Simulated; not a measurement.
# Thermal expansion of Al

Aluminum (Al) in the cubic space group Fm3̄m; a = 3.981 Å. Computed with PBE+D3(BJ) phonons in the quasi-harmonic approximation.

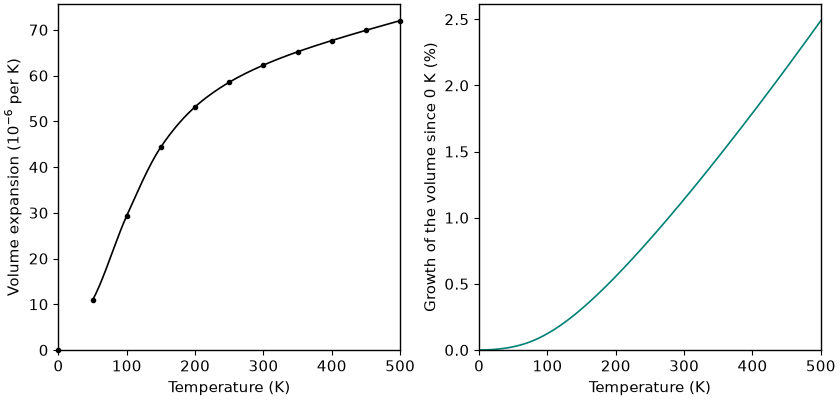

At 300 K the volume grows by 62.3 × 10⁻⁶ per kelvin, which is 20.8 × 10⁻⁶ for a length. From 0 to 500 K the volume grows by 2.49 % in all. The quasi-harmonic approximation behind this lets the phonons depend on the volume and on nothing else, which fails near melting.

Measured cost of this study's runs, whether or not they are used above (unnamed code, PBE+D3(BJ), Al, 1 atom, k-mesh 20×20×20), all on 4 threads of Arm Neoverse V1, shared host:

| run | cutoff | q-mesh | wall time |
| --- | --- | --- | --- |
| cell relaxation | 420 eV | – | 3.6 s |
| DFPT phonons and thermal expansion | 487.2 eV | 4×4×4 | 8 min |
